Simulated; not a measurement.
# Phonon dispersion of RbCl

RbCl in the cubic space group Fm3̄m, with a = 6.698 Å. Frequencies computed with PBE from force constants that density-functional perturbation theory gave on 4 × 4 × 4 wavevectors (a plane-wave cutoff of 420 eV and 8 × 8 × 8 k-points), at the computed lattice constants. The density of states is smoothed a little.

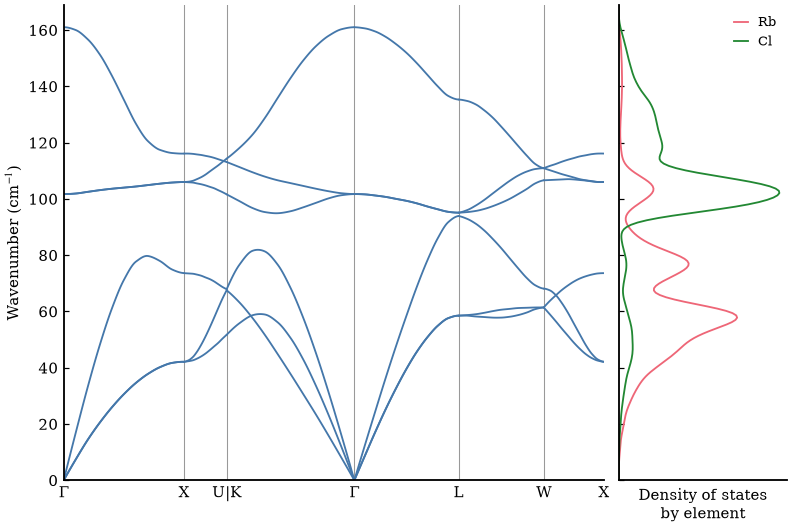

In the lowest 30 % of the frequency range Rb has 78 % of the density of states, in the highest quarter Cl has 89 %. Half of the modes lie below 91.0 cm⁻¹, and the density of states is highest near 103 cm⁻¹. The slopes of the acoustic branches next to Γ give speeds of sound towards X of 1.5 km/s for the two transverse waves and 3.4 km/s for the longitudinal one. Along Γ–X, for example, the two lowest branches coincide: they are the transverse acoustic pair, which reaches 42.1 cm⁻¹ at X. At 300 K the thermal energy kT corresponds to 209 cm⁻¹; the harmonic heat capacity then reaches 98 % of the classical 3R per mole of atoms. The LO–TO splitting is included. It puts the highest mode at Γ, approached from X, at 161 cm⁻¹; without it all modes there would lie at 102 cm⁻¹ or below.

Run time: 72 s on 4 threads of Arm Neoverse V2, shared host (DFPT phonons, PBE, RbCl, 2 atoms, k-mesh 8×8×8, cutoff 420 eV, q-mesh 4×4×4).
